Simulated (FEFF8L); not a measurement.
# Fine structure above the Se K edge of InSe

InSe (space group P6̄m2, No. 187), with a = 4.047 Å and c = 18.052 Å. The EXAFS of one Se site was computed with FEFF from the structure: scattering paths within 5.5 Å, amplitude factor 1. Left: the oscillations, weighted by k². Right: the size of their Fourier transform over k from 3 to 14.5 1/Å. Ticks at the foot mark the neighbours' distances.

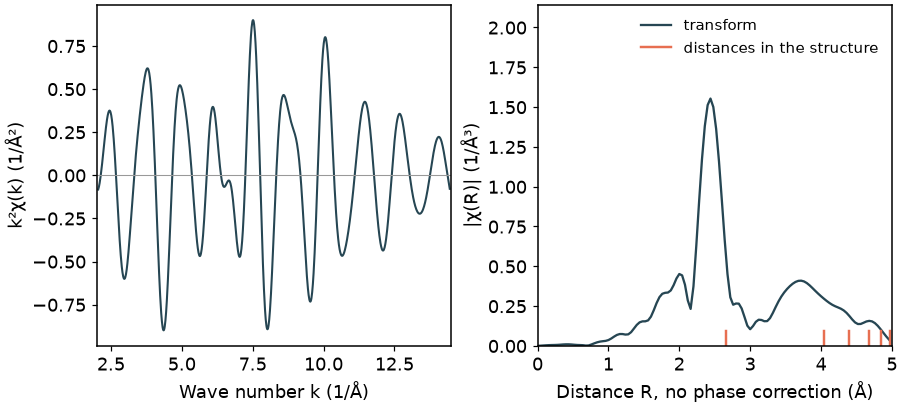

The nearest neighbours are three In at 2.65 Å, six Se at 4.05 Å, three Se at 4.39 Å and three In at 4.68 Å. The transform's peaks needn't stand at these distances: no phase correction is made, shells interfere, scattering over several neighbours adds peaks of its own, and a heavy neighbour alone can give two peaks. The crystal has two inequivalent Se sites, over which a measurement averages. The highest peak lies at 2.44 Å. Thermal motion is put in for 150 K by a Debye model, whose Debye temperature of 210 K is assumed. As all pairs share one Debye temperature, stiff bonds come out too soft and soft ones too stiff. The cell is a computed one, so distances may differ a little from measured ones.

Run time: 0.92 s on 1 thread of Arm Neoverse V2, shared host (FEFF8L, EXAFS paths, InSe, core hole full).
